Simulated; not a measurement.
# InP: gap against strain, [001]

InP, cubic, space group F4̄3m (No. 216), a = 5.905 Å. The plane perpendicular to [001] was stretched or squeezed and the cell left free along [001], as in a thin film on a substrate; bands by the unnamed code with r²SCAN and spin–orbit coupling. The gap is that between the band edges, searched over the whole zone.

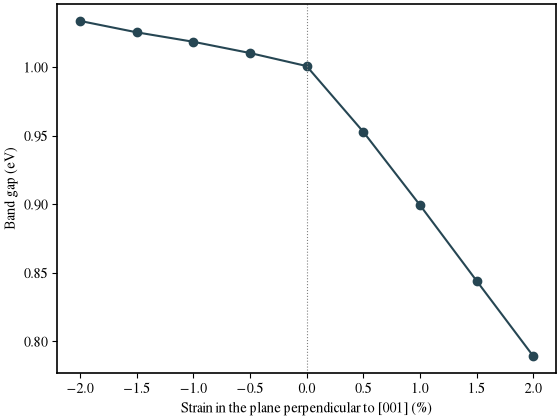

The gap is 1.00 eV without strain. At 0.5 % of compression it widens by 10 meV, at 0.5 % of stretching it narrows by 48 meV. The two slopes differ since strain splits band edges that are degenerate in the cubic crystal. r²SCAN as a rule gives gaps that are too small; their change with strain is more reliable.

Values given without a source come from calculations.

Wall times in the study that this comes from, which may hold more runs than are used here (unnamed code, r2SCAN, spin-orbit, InP, 2 atoms, k-mesh 6×6×6, cutoff 500 eV), all on 4 threads of Arm Neoverse V2, shared host:

| run | dense mesh | runs | wall time |
| --- | --- | --- | --- |
| SCF | – | 14 | 3.3 to 5.4 s each |
| cell relaxation | – | 2 | 9.4 to 13 s each |
| SCF, dense-mesh levels and bands, from a saved state | 12×12×12 | 9 | 14 to 28 s each |
| SCF and states at listed k-points, from a saved state | – | 9 | 16 to 21 s each |

Each time is that of one step. Some steps read the files of earlier runs, which need not all be listed here.
